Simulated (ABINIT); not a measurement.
# Infrared lines of RbBr

RbBr (space group Fm3̄m, No. 225); a = 6.668 Å. Zone-centre modes computed with LDA in ABINIT, at the computed lattice constants. Each line is drawn with a width of 4 cm⁻¹, chosen for the plot; the lines are those of transverse modes, and the longitudinal ones of polar modes lie higher.

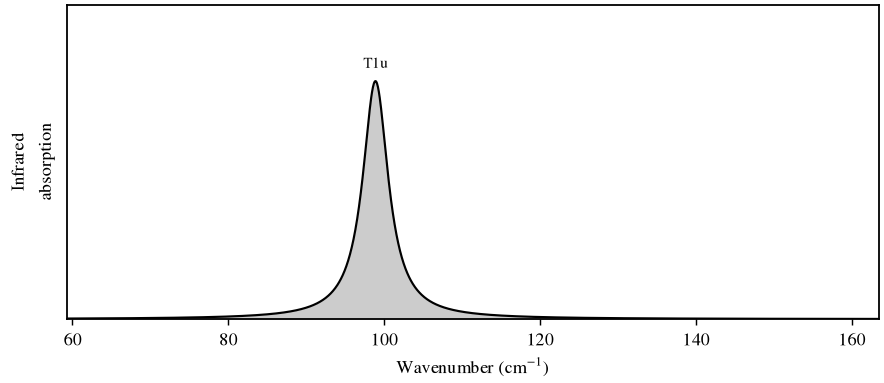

With two atoms in the primitive cell there are 3 optical modes. The two transverse ones lie at 98.9 cm⁻¹; the longitudinal one is lifted by its electric field. No mode appears in both spectra, as must be in a crystal with inversion symmetry. The vibrations raise the dielectric constant from 2.73 (electrons alone) to 4.87. By the Lyddane–Sachs–Teller relation the longitudinal partner of the single infrared mode then lies at 132 cm⁻¹.

Wall times in the study that this comes from, which may hold more runs than are used here (ABINIT, LDA, RbBr, 2 atoms, k-mesh 4×4×4, cutoff 18 Ha), on shared hosts:

| run | hardware | wall time |
| --- | --- | --- |
| single point | 2 MPI ranks of Arm Neoverse N1 | 7.8 s |
| zone-centre linear response | 2 MPI ranks of Arm Neoverse N1 | 7.5 min |
| zone-centre analysis | 1 thread of Arm Neoverse N1 | 1.6 s |

Each time is that of one step. Some steps read the files of earlier runs, which need not all be listed here.
